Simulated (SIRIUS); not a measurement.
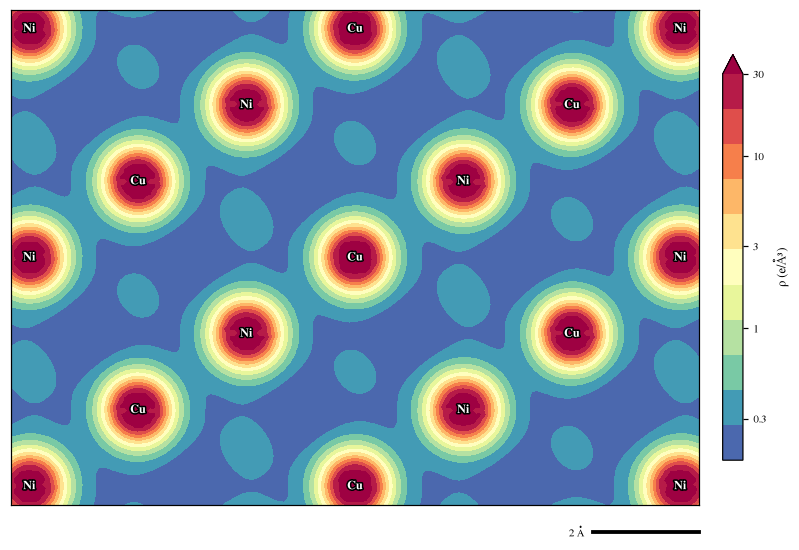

Figure. CuNi. Total electron density on the (110) plane of the conventional cell.

Space group R-3m; a structure from a database of computed crystals, not necessarily the ambient phase; spin-polarised.

Theory: Kohn-Sham DFT of a periodic cell, PBE, all-electron FP-LAPW (SIRIUS 7.12.0).

The calculation treats all electrons.

Question: Read the bonding off the picture.

Answer:
- The section cuts through Cu and Ni sites.
- Cu–Ni (2.49 Å): ρ at the midpoint is about 0.31 e/Å³.
- Between the atoms the lowest density in this plane is 0.17 e/Å³.

The PBE single point behind this (2 atoms in its input) took 4.8 min on one thread of Arm Neoverse V2. The host was shared with other jobs.
